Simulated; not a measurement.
# MgB: one change and its effect

System: MgB (2 atoms in the cell).
Method of run A: DFT PBE, scalar-relativistic, plane waves, PAW, no spin polarisation.

The structure was made by swapping elements on the sites of another compound; it need not be a known phase. Text and figures count atoms from 1; the logs count them from 0 in places.

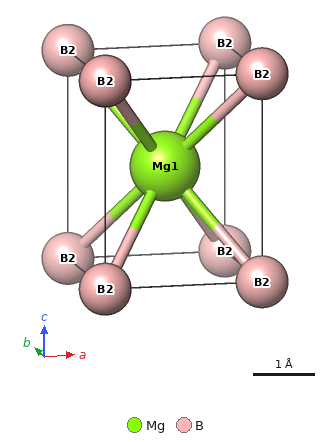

Figure 1. The input geometry (ball-and-stick view of the cell of the calculation, seen slightly off an axis; atoms are numbered from 1 in the order of the input).

Input file, run A:
```yaml
crystal:
  lattice:
    - [2.6653597333, 0.0, 0.0]
    - [0.0, 2.6653597333, 0.0]
    - [0.0, 0.0, 3.507407181]
  atoms:
    - { symbol: Mg, position: [0.5, 0.5, 0.5] }
    - { symbol: B, position: [0.0, 0.0, 0.0] }
basis:
  ecutwfc: 420
kpoints:
  mp_grid: { grid: [6, 6, 6] }
hamiltonian:
  xc: pbe
scf:
  occupations: { method: gaussian, width: 0.1 }
output:
  forces: true
  stress: true
  eigenvalues: true
```

Launched with:
```bash
dft run input.yaml --threads 1 --pin off --max-ram 1331MiB --backend cpu --events-out ev --progress --plain --runs-dir out
```

Hardware: 1 thread of an x86-64 CPU, shared host.

Output, shortened to warnings, some set-up lines, iterations and results (run A):
```
Basis set: ecut = 420 eV, 503 PW (Γ), exchange–correlation on 36×36×48 points (8 copies of the dense FFT grid, shifted against one another)
Symmetry: 16 space group operations
k-points: 40 of 216
Initial density: superposition of atomic densities (neutral atoms: chi_scale 0, normalization atom), corrected by the library's trained network
[...]
SCF iter   1: F=—  HF=-2078.029120 eV  |F-HF|=—  |Δ(HF+E_count)|=         —  Δρ=2.00e-3  dr2=1.03e-3  ethr=1.77e-3  ⟨swp⟩=5.0  Hψ=2571  notcnv=0
SCF iter   2: F=—  HF=-2078.029228 eV  |F-HF|=—  |Δ(HF+E_count)|=   1.08e-4  Δρ=1.29e-3  dr2=4.76e-4  ethr=7.95e-6  ⟨swp⟩=1.4  Hψ=787  notcnv=0
SCF iter   3: F=—  HF=-2078.029207 eV  |F-HF|=—  |Δ(HF+E_count)|=   2.06e-5  Δρ=2.86e-4  dr2=6.61e-6  ethr=3.66e-6  ⟨swp⟩=2.0  Hψ=507  notcnv=0
SCF iter   4: F=—  HF=-2078.029277 eV  |F-HF|=—  |Δ(HF+E_count)|=   7.03e-5  Δρ=8.79e-5  dr2=6.74e-7  ethr=5.09e-8  ⟨swp⟩=2.1  Hψ=641  notcnv=0
SCF iter   5: F=—  HF=-2078.029278 eV  |F-HF|=—  |Δ(HF+E_count)|=   5.39e-7  Δρ=3.09e-5  dr2=3.37e-7  ethr=5.18e-9  ⟨swp⟩=2.0  Hψ=681  notcnv=0
SCF iter   6: F=-2078.029278 eV  HF=-2078.029278 eV  |F-HF|=2.42e-8  |Δ(HF+E_count)|=   1.38e-7  Δρ=1.11e-5  dr2=1.39e-8  ethr=7.69e-10  ⟨swp⟩=4.3  Hψ=1641  notcnv=0
SCF 1 converged in 6 iterations: F = -2078.029278 eV  dr2 = 1.39e-8
SCF converged after 6 iterations
Free energy (F): -2078.029278 eV
Harris-Foulkes:  -2078.029278 eV  (|F-HF|=2.42e-8)
Internal energy: -2078.026708 eV  (E = F + TS)
E sigma→0 (E₀):  -2078.027993 eV
Entropy (-TS):   -0.002569 eV (-1.285 meV/atom)
Fermi energy:    7.955368 eV
--- Per-component energies (eV) ---
  E_band       = -318.955477
  E_kinetic    = 117.577444
  E_local      = -1562.458724  (includes V_loc(G=0)·N_el)
  E_nonlocal   = 107.961091
  E_hartree    = 560.296693
  E_xc         = -59.555767
  E_vxc        = -73.553436  (∫ρ·V_xc dr)
  E_paw        = -370.088441  (= ΣΔE_a)
  E_vpaw       = -29.077887  (= ΣTr[D̂ρ^β])
  E_aug_tail   = -0.000007  (compensation charges beyond the density's cutoff)
  E_ewald      = -871.758996
  E_smearing   = -0.002569  (= −TS)
  E_closure    = -0.000000  (closes the sum)
  Σ components = -2078.029278   (vs F -2078.029278, Δ=0.00e0)
--- Forces (eV/Å), atoms counted from 1 ---
  atom   1  Mg     0.00000000     0.00000000     0.00000000
  atom   2  B     -0.00000000     0.00000000     0.00000000
  max |Σ_I F_I| component: 1.54e-29 eV/Å
--- Stress (GPa, compression-positive) ---
       -1.115033       0.000000       0.000000
        0.000000      -1.115033       0.000000
        0.000000       0.000000      -9.735561
  P = ⅓ Tr σ = -3.9885 GPa (-39.885 kbar)
```

Run B used a changed input.

The two runs side by side:

| quantity | run A | run B |
| --- | --- | --- |
| outcome | converged | converged |
| free energy per atom (eV) | −1039.0146 | −1038.9932 |
| energy per atom, smearing taken to zero (eV) | −1039.0140 | −1038.9924 |
| gap on the mesh (eV) | 0.00 | 0.00 |
| pressure (GPa) | −3.99 | −3.50 |
| largest force (eV/Å) | 0.000 | 0.000 |
| SCF iterations | 6 | 6 |
| irreducible k-points | 40 | 315 |
| plane waves at Γ | 503 | 503 |
| wall time (shared host) | 2.1 s | 9.7 s |

What was changed in the input?

The change (lines with − go, lines with + come):
```diff
-  mp_grid: { grid: [6, 6, 6] }
+  mp_grid: { grid: [16, 16, 12] }
```

The free energy of run B is 21.5 meV per atom higher, which measures how much it depends on this numerical setting. The pressure goes from −3.99 to −3.50 GPa. The number of SCF iterations is the same. The irreducible k-points go from 40 to 315.

Output, shortened to warnings, some set-up lines, iterations and results (run B):
```
Basis set: ecut = 420 eV, 503 PW (Γ), exchange–correlation on 36×36×48 points (8 copies of the dense FFT grid, shifted against one another)
Symmetry: 16 space group operations
k-points: 315 of 3072
Initial density: superposition of atomic densities (neutral atoms: chi_scale 0, normalization atom), corrected by the library's trained network
[...]
SCF iter   1: F=—  HF=-2077.986010 eV  |F-HF|=—  |Δ(HF+E_count)|=         —  Δρ=2.07e-3  dr2=7.77e-4  ethr=1.77e-3  ⟨swp⟩=5.0  Hψ=20230  notcnv=0
SCF iter   2: F=—  HF=-2077.986237 eV  |F-HF|=—  |Δ(HF+E_count)|=   2.27e-4  Δρ=1.31e-3  dr2=3.49e-4  ethr=5.98e-6  ⟨swp⟩=1.5  Hψ=6338  notcnv=0
SCF iter   3: F=—  HF=-2077.986278 eV  |F-HF|=—  |Δ(HF+E_count)|=   4.15e-5  Δρ=2.75e-4  dr2=5.88e-6  ethr=2.68e-6  ⟨swp⟩=2.3  Hψ=4531  notcnv=0
SCF iter   4: F=—  HF=-2077.986347 eV  |F-HF|=—  |Δ(HF+E_count)|=   6.90e-5  Δρ=8.67e-5  dr2=5.65e-7  ethr=4.52e-8  ⟨swp⟩=2.0  Hψ=4623  notcnv=0
SCF iter   5: F=-2077.986347 eV  HF=-2077.986348 eV  |F-HF|=8.18e-8  |Δ(HF+E_count)|=   3.01e-7  Δρ=2.12e-5  dr2=4.66e-8  ethr=4.34e-9  ⟨swp⟩=2.0  Hψ=5326  notcnv=0
SCF iter   6: F=-2077.986348 eV  HF=-2077.986348 eV  |F-HF|=5.60e-9  |Δ(HF+E_count)|=   5.03e-8  Δρ=5.11e-6  dr2=3.01e-9  ethr=3.58e-10  ⟨swp⟩=3.3  Hψ=12402  notcnv=0
SCF 1 converged in 6 iterations: F = -2077.986348 eV  dr2 = 3.01e-9
SCF converged after 6 iterations
Free energy (F): -2077.986348 eV
Harris-Foulkes:  -2077.986348 eV  (|F-HF|=5.60e-9)
Internal energy: -2077.983123 eV  (E = F + TS)
E sigma→0 (E₀):  -2077.984735 eV
Entropy (-TS):   -0.003224 eV (-1.612 meV/atom)
Fermi energy:    8.080839 eV
--- Per-component energies (eV) ---
  E_band       = -318.878503
  E_kinetic    = 117.612975
  E_local      = -1562.561977  (includes V_loc(G=0)·N_el)
  E_nonlocal   = 108.050641
  E_hartree    = 560.355164
  E_xc         = -59.571152
  E_vxc        = -73.571581  (∫ρ·V_xc dr)
  E_paw        = -370.109770  (= ΣΔE_a)
  E_vpaw       = -29.120868  (= ΣTr[D̂ρ^β])
  E_aug_tail   = -0.000007  (compensation charges beyond the density's cutoff)
  E_ewald      = -871.758996
  E_smearing   = -0.003224  (= −TS)
  E_closure    = 0.000000  (closes the sum)
  Σ components = -2077.986348   (vs F -2077.986348, Δ=0.00e0)
--- Forces (eV/Å), atoms counted from 1 ---
  atom   1  Mg     0.00000000     0.00000000     0.00000000
  atom   2  B     -0.00000000     0.00000000     0.00000000
  max |Σ_I F_I| component: 5.36e-29 eV/Å
--- Stress (GPa, compression-positive) ---
       -0.631928       0.000000       0.000000
        0.000000      -0.631928       0.000000
        0.000000       0.000000      -9.237120
  P = ⅓ Tr σ = -3.5003 GPa (-35.003 kbar)
```
